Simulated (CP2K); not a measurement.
**PM3 run of C4H4O (furan)**

What is the energy change on altering one bond length of C4H4O (furan) at PM3? 

The results are computed with CP2K 2026.2.

**What was measured.**

NIST CCCBDB quotes, for the gas: dipole moment 0.66 D.

The results are compared with them further down.

### 1 The structure to begin with

The species is C4H4O (9 atoms), meant as a singlet with charge 0. SMILES: `c1ccoc1`. The coordinates come from a PBE0-D4/def2-TZVP relaxation.

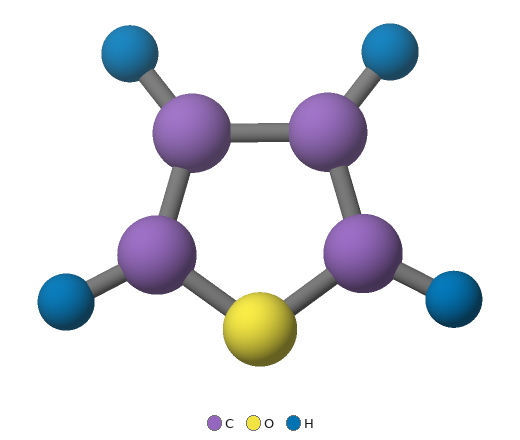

The structure, seen from a chosen angle (carbon purple, oxygen yellow, hydrogen blue).

### 2 A single-point energy at PM3

molecule.xyz

```xyz
9

C      0.281100     0.977400    -0.084000
C      0.817600    -0.248800    -0.579600
C     -0.000500    -1.224800    -0.122600
O     -1.001000    -0.697400     0.616400
C     -0.817300     0.641100     0.630900
H      0.663600     1.973100    -0.240900
H      1.694300    -0.382300    -1.192800
H     -0.006600    -2.296600    -0.230700
H     -1.542600     1.212000     1.186300
```

molecule.inp

```
&GLOBAL
   PROJECT molecule
   RUN_TYPE ENERGY
   PRINT_LEVEL MEDIUM
&END

&FORCE_EVAL
   METHOD QUICKSTEP
   &DFT
      CHARGE 0
      MULTIPLICITY 1
      ! Quickstep
      &QS
         METHOD PM3
         EPS_DEFAULT 1.0E-10
         &SE
            &COULOMB
               CUTOFF [angstrom] 50
               RC_RANGE [angstrom] 0
            &END
            &EXCHANGE
               CUTOFF [angstrom] 50
               RC_RANGE [angstrom] 0
            &END
         &END
      &END
      &POISSON
         PERIODIC NONE
         POISSON_SOLVER ANALYTIC
      &END
      ! SCF settings
      &SCF
         SCF_GUESS ATOMIC
         EPS_SCF 1.0E-06
         MAX_SCF 30
         &OT ON
            MINIMIZER DIIS
            PRECONDITIONER FULL_SINGLE_INVERSE
         &END
         &OUTER_SCF
            EPS_SCF 1.0E-06
            MAX_SCF 8
         &END
      &END
      &PRINT
         &MOMENTS
            PERIODIC F
            REFERENCE COM
            MAX_MOMENT 1
         &END
         &MO_CUBES
            NLUMO 5
            NHOMO -1
            WRITE_CUBE F
         &END
         &HIRSHFELD OFF
         &END
      &END
   &END
   ! structure
   &SUBSYS
      ! vacuum box
      &CELL
         ABC [angstrom] 19.2 20.3 18.4
         PERIODIC NONE
      &END
      &TOPOLOGY
         COORD_FILE_NAME molecule.xyz
         COORD_FILE_FORMAT XYZ
         &CENTER_COORDINATES
         &END
      &END
   &END
&END
```

Launch:

```
$ OMP_NUM_THREADS=1 cp2k.psmp -i molecule.inp -o molecule.out
```

The log of the run:

```text
CP2K| version string:                                       CP2K version 2026.2
[...]
 GLOBAL| Method name                                                        CP2K
[...]
 GLOBAL| Run type                                                         ENERGY
[...]
                             - Atoms:                                          9
[...]
                             - Spherical basis functions:                     24
[...]
 Number of electrons:                                                         26
[...]
     1 OT DIIS     0.80E-01    0.0     0.33127884       -24.8833218309 -2.49E+01
[...]
    16 OT DIIS     0.80E-01    0.0     0.00000082       -30.4245984983 -1.78E-10
  *** SCF run converged in    16 steps ***
  Core-core repulsion energy [eV]:                           1909.31190741929709
  Core Hamiltonian energy [eV]:                             -1290.36487596292272
  Two-electron integral energy [eV]:                        -2893.68491975118104
  Electronic energy [eV]:                                   -2737.20733583851325
  Total energy [eV]:                                         -827.89542841921627
  Atomic reference energy [eV]:                               827.81727124540805
  Heat of formation [kcal/mol]:                                -1.80234738780961
[...]
 SE_DIPOLE| Moment [Debye]         -0.07317546      -0.05005641       0.04476977
 SE_DIPOLE| Derivative [a.u.]       0.00000000       0.00000000       0.00000000
 *** WARNING in qs_scf_post_se.F:140 :: Printing of MO cube files not ***
 *** implemented for Semi-Empirical method.                           ***
 ENERGY| Total FORCE_EVAL ( QS ) energy [hartree]            -30.424598498313550
[...]
```

Run time: 0.58 s. Hardware: 1 thread of Arm Neoverse V1, shared host.

### 3 The distorted shape, same level

molecule.xyz

```xyz
9

C      0.643772     0.691933    -0.361717
C      1.180272    -0.534267    -0.857317
C      0.362172    -1.510267    -0.400317
O     -0.638328    -0.982867     0.338683
C     -0.454628     0.355633     0.353183
H      1.026272     1.687633    -0.518617
H      2.056972    -0.667767    -1.470517
H      0.356072    -2.582067    -0.508417
H     -1.542600     1.212000     1.186300
```

job.inp

```
&GLOBAL
  PROJECT_NAME job
  RUN_TYPE ENERGY
  PRINT_LEVEL MEDIUM
&END GLOBAL
&FORCE_EVAL
  METHOD Quickstep
  &DFT
    # Quickstep
    &QS
      METHOD PM3
      EPS_DEFAULT 1.0E-10
      &SE
        &COULOMB
          CUTOFF [angstrom] 50
          RC_RANGE [angstrom] 0
        &END COULOMB
        &EXCHANGE
          CUTOFF [angstrom] 50
          RC_RANGE [angstrom] 0
        &END EXCHANGE
      &END SE
    &END QS
    &POISSON
      PERIODIC NONE
      POISSON_SOLVER ANALYTIC
    &END POISSON
    &SCF
      SCF_GUESS ATOMIC
      EPS_SCF 1.0E-06
      MAX_SCF 30
      &OT
        MINIMIZER DIIS
        PRECONDITIONER FULL_SINGLE_INVERSE
      &END OT
      &OUTER_SCF
        EPS_SCF 1.0E-06
        MAX_SCF 8
      &END OUTER_SCF
    &END SCF
    # extra output
    &PRINT
      &MOMENTS
        PERIODIC F
        REFERENCE COM
        MAX_MOMENT 1
      &END MOMENTS
      &MO_CUBES
        NLUMO 5
        NHOMO -1
        WRITE_CUBE F
      &END MO_CUBES
      &HIRSHFELD OFF
      &END HIRSHFELD
    &END PRINT
  &END DFT
  &SUBSYS
    # box in angstrom
    &CELL
      ABC 19.6 20.3 18.7
      PERIODIC NONE
    &END CELL
    &TOPOLOGY
      COORD_FILE_NAME molecule.xyz
      COORD_FILE_FORMAT XYZ
      &CENTER_COORDINATES
      &END CENTER_COORDINATES
    &END TOPOLOGY
  &END SUBSYS
&END FORCE_EVAL
```

Launch:

```
$ OMP_NUM_THREADS=1 cp2k.psmp -i job.inp > job.out 2>&1
```

The log of the run:

```text
CP2K| version string:                                       CP2K version 2026.2
[...]
 GLOBAL| Method name                                                        CP2K
[...]
 GLOBAL| Run type                                                         ENERGY
[...]
                             - Atoms:                                          9
[...]
                             - Spherical basis functions:                     24
[...]
 Number of electrons:                                                         26
[...]
     1 OT DIIS     0.80E-01    0.0     0.33249990       -24.9820140655 -2.50E+01
[...]
    18 OT DIIS     0.80E-01    0.0     0.00000069       -30.3447860578 -1.03E-10
  *** SCF run converged in    18 steps ***
  Core-core repulsion energy [eV]:                           1883.43336134614560
  Core Hamiltonian energy [eV]:                             -1287.24387937645770
  Two-electron integral energy [eV]:                        -2843.82620686521705
  Electronic energy [eV]:                                   -2709.15698280906645
  Total energy [eV]:                                         -825.72362146292085
  Atomic reference energy [eV]:                               827.81727124540805
  Heat of formation [kcal/mol]:                                48.28071477756295
[...]
 SE_DIPOLE| Moment [Debye]          0.35231915      -0.37302528      -0.27977680
 SE_DIPOLE| Derivative [a.u.]       0.00000000       0.00000000       0.00000000
 *** WARNING in qs_scf_post_se.F:140 :: Printing of MO cube files not ***
 *** implemented for Semi-Empirical method.                           ***
 ENERGY| Total FORCE_EVAL ( QS ) energy [hartree]            -30.344786057764992
[...]
```

Wall time 0.6 s (1 thread of Arm Neoverse V1, shared host).

### 4 Results

Level: PM3.

| quantity | value |
| --- | --- |
| first shape: total energy | -30.42460 Eh |
| first shape: dipole moment | 0.10 D |
| first shape: heat of formation | -1.8 kcal/mol |
| distorted shape: total energy | -30.34479 Eh |
| distorted shape: dipole moment | 0.58 D |
| distorted shape: heat of formation | 48.3 kcal/mol |
| energy change with the C5–H9 bond stretched from 1.077 to 1.616 Å | 2.172 eV |

One bond (distorted shape) is far stretched, which a spin-restricted single reference describes badly. With the C5–H9 bond stretched from 1.077 to 1.616 Å the energy rises by 2.17 eV (210 kJ/mol). The first shape isn't relaxed at this level, so the change isn't measured from a minimum. A restricted reference can't describe the breaking bond well at this length. Experiment gives 0.66 D for the dipole moment (NIST CCCBDB), so the computed value is 0.56 D (85 %) too low.
